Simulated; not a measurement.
System: ZrBrN (layers cut from the bulk crystal).

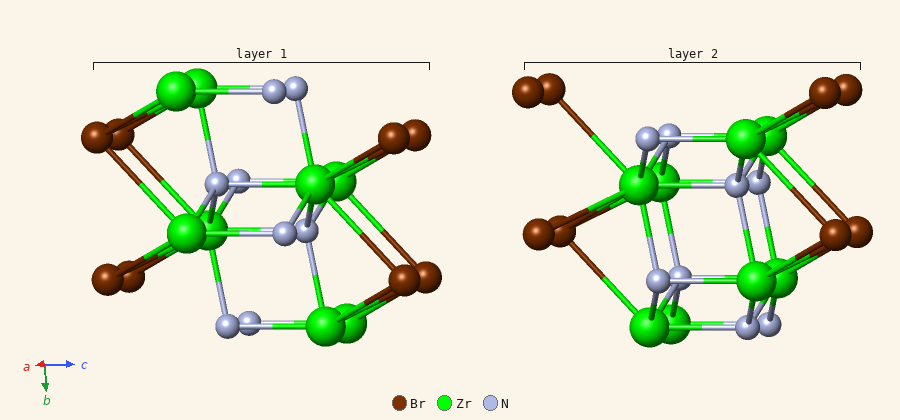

The structure (bromine brown, zirconium green, nitrogen light blue). Bonds to atoms that aren't drawn are left out. 2×2×1 cells are drawn.

The cell holds 12 atoms: 4 Br, 4 Zr and 4 N. Cell: a = 3.635 Å, b = 3.635 Å, c = 55.800 Å, α = 90.0°, β = 90.0°, γ = 120.0°. It derives from ZrBrN. Regions: layer 1, 6 atoms (2 Br, 2 Zr and 2 N); layer 2, 6 atoms (2 Br, 2 Zr and 2 N). Vacuum lies along c.

```xyz
12
Lattice="3.6347 0.0000 0.0000 -1.8174 3.1478 0.0000 0.0000 0.0000 55.8000" Properties=species:S:1:pos:R:3
Br    1.4955    1.2351   19.7397
Zr    3.3128    0.1858   21.7240
N    -0.3219    2.2843   22.1561
N     3.3128    0.1858   23.8894
Zr   -0.3219    2.2843   24.3213
Br    1.4955    1.2351   26.2988
Br    3.3128    0.1858   29.5012
Zr   -0.3219    2.2843   31.4787
N     1.4955    1.2351   31.9106
N    -0.3219    2.2843   33.6439
Zr    1.4955    1.2351   34.0760
Br    3.3128    0.1858   36.0603
```

The structure was relaxed with PBE-D3(BJ). At the settings of the band run the largest force is still 0.12 eV/Å. The runs that relaxed it are not among those shown. PAW set soft_2, made with PBE.

Gaps computed with an electronic-structure code without a self-energy: PBE 1.56 eV, PBE+SOC 1.54 eV and HSE06 2.46 eV.

**Question.** What gap should G0W0 on PBE give (6×6×1 mesh, 437 empty bands, screening to 45 eV, default PAW files)?

About 2.59 eV: on its mesh the run moves the gap from 1.56 eV by +1.03 eV. Among the scalar-relativistic levels given, HSE06 is nearest (−0.13 eV). Bands and cutoff are finite, so the gap is not at the basis limit. The miss can reach some tenths of an eV and take either sign; the mesh is an error of its own. The mesh in the plane is coarse for a sheet; gap and any exciton binding can still move on denser ones. The many-body steps are scalar-relativistic: spin-orbit coupling is not in them.

Wall times in the study that this comes from, which may hold more runs than are used here (ZrBrN, 12 atoms, k-mesh 6×6×1, cutoff 420 eV), all on 4 threads of Arm Neoverse V1, shared host:

| run | level | empty bands | screening cutoff | frequencies | wall time |
| --- | --- | --- | --- | --- | --- |
| SCF and bands | PBE | – | – | – | 16 s |
| G0W0 | PBE | 437 | 45 eV | contour deformation | 7.3 min |
| SCF and bands | HSE06 | – | – | – | 6.2 min |
| SCF and bands | PBE, spin-orbit | – | – | – | 90 s |

[Paths, hosts, dates, memory and timing lines, banners, echoed tables and standing remarks are left out of the program output.]

[Logs are printed without paths, hosts, clocks, repeated set-up lines and the standing remarks that a program may print on its own settings, such as how far it seeks lower states.]

[Runs of the session that timed out or met a known fault of the program may be left out.]

[Cells called generated may have been cut or substituted from an entry of the Crystallography Open Database or the Materials Project.]

[Hosts, paths, dates, database ids (printed as entryN), source tags and the programs' standing remarks are cut or masked in the printed files.]
